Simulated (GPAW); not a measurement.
C on a Si site in YSi2, C K edge of atom 7, with 3 Si at 1.96 Å (trigonal planar; the defect atom itself). Method: GPAW, PBE, excited-electron core hole (neutral cell), 18-atom cell with 6.7 Å between holes, 3×3×2 k points, dipole transitions, Gaussian full width 0.9 eV up to 4 eV, rising linearly to 3.5 eV at 25 eV.

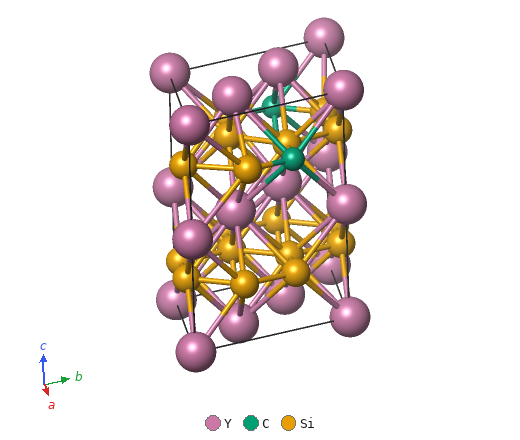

The structure (yttrium pink, carbon teal, silicon orange). Some periodic images of atoms are drawn too.

```xyz
18
Lattice="5.7750 -3.3342 0.0000 -5.7750 -3.3342 0.0000 0.0000 0.0000 -8.2800" Properties=species:S:1:pos:R:3 pbc="T T T"
Y    -0.0329   -0.0192   -0.0133
Y     1.9312   -3.2882   -0.0143
Y    -0.0266   -0.0165   -4.1300
Y    -1.8804   -3.3537   -0.0149
Y     1.9314   -3.2880   -4.1277
Y    -1.8773   -3.3560   -4.1278
C     1.9203   -5.5563   -6.2094
Si   -1.9155   -5.5603   -6.2097
Si   -3.8440   -2.2204   -2.0704
Si    0.0041   -2.2179   -6.2104
Si   -1.9188   -5.5553   -2.0714
Si    0.0065   -2.2193   -2.0701
Si    0.2317   -4.5698   -6.2141
Si   -3.8384   -4.1828   -6.2135
Si    0.0025   -4.4407   -2.0716
Si   -2.1531   -1.2489   -6.2088
Si   -3.8441   -4.4472   -2.0707
Si   -1.9161   -1.1069   -2.0737
```

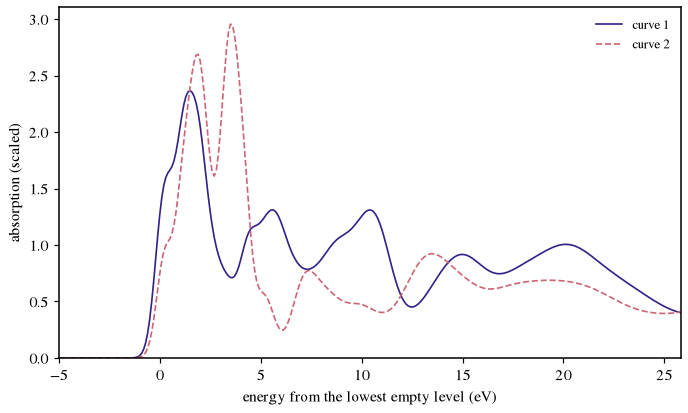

Energy from the lowest empty level; a common scale on which the isotropic spectrum has a mean of 1 over the first 20 eV.

Q: The curves are for the electric vector along different Cartesian axes of the cell as given, for this one atom. Which is which?

Curve 1: along x (the other in-plane axis gives the same curve within 3 %), main maxima 1.5 eV (2.37), 5.6 eV (1.31) and 10.4 eV (1.31). Curve 2: along z, main maxima 1.9 eV (2.69), 3.5 eV (2.95) and 13.5 eV (0.92). A K edge sees empty p states on the absorber. Each direction probes the empty orbitals that point along it. In so small a cell the defects form an ordered array, and no site is far from one. The mesh is coarse (0.38 Å⁻¹ between points), so small maxima may be mesh ripples.

Wall times of the underlying runs (GPAW, PBE, Y6Si11C, 18 atoms, k-mesh 3×3×2, cutoff 400 eV), all on 4 MPI ranks of Arm Neoverse V1, shared host:

| run | spectrum's k-mesh | empty bands | core hole | wall time |
| --- | --- | --- | --- | --- |
| SCF | – | – | – | 38 s |
| core-level spectrum | 3×3×2 | 180 | XCH | 2.4 min |

[Banner, clock and machine lines of the logs are left out without a mark of their own.]

[Logs are printed without paths, hosts, clocks, repeated set-up lines and the standing remarks that a program may print on its own settings, such as how far it seeks lower states.]

[Hosts, paths, dates, database ids (printed as entryN), source tags and the programs' standing remarks are cut or masked in the printed files.]

[Lists of maxima count a maximum above −3 eV only where it reaches 4 % of the highest in the window and stands out from its surroundings by 2 % of it (1.5 % where it reaches 55 %); shoulders and weaker maxima are passed over, and of the rest the first, up to two pre-edge ones and the few strongest are named.]
